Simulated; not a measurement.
# How the atoms sit in V₃Se₄

V₃Se₄, monoclinic, space group C2/m (No. 12), a = 13.056 Å, b = 3.332 Å, c = 6.086 Å and β = 115.6°. The picture shows the structure after relaxing cell and atoms with PBEsol.

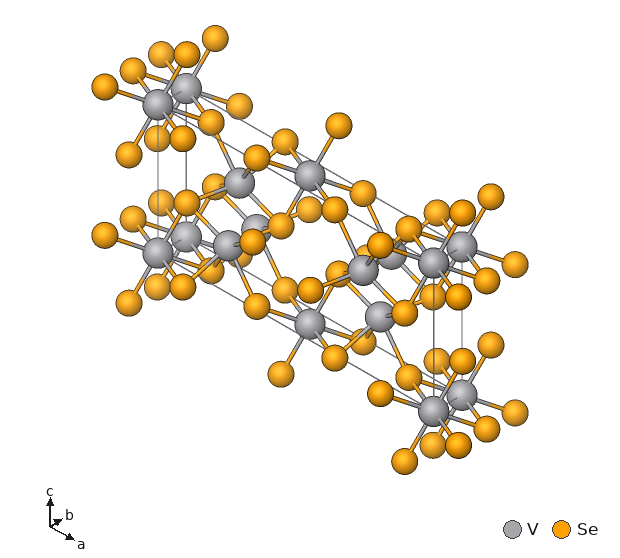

Thin lines mark the conventional cell. Atoms beyond the cell are drawn where they complete the neighbours of those inside.

Of the 6 V atoms in the cell, 4 have six Se neighbours, three at 2.41 Å and three at 2.59–2.69 Å. The other 2 have six Se neighbours, 2.48–2.54 Å away, at the corners of an octahedron. The bonds link all atoms into one three-dimensional net.

The conventional cell holds 2 formula units in 238.8 Å³, which makes a density of 6.52 g/cm³. The structure is taken as given: this run doesn't tell whether it is the form that the compound takes at room conditions.

Cost of the run (cell relaxation, PBEsol, spin-polarised, V3Se4, 7 atoms, k-mesh 12×12×7, cutoff 420 eV): 25 min of wall time on 4 threads of Arm Neoverse N1, shared host.
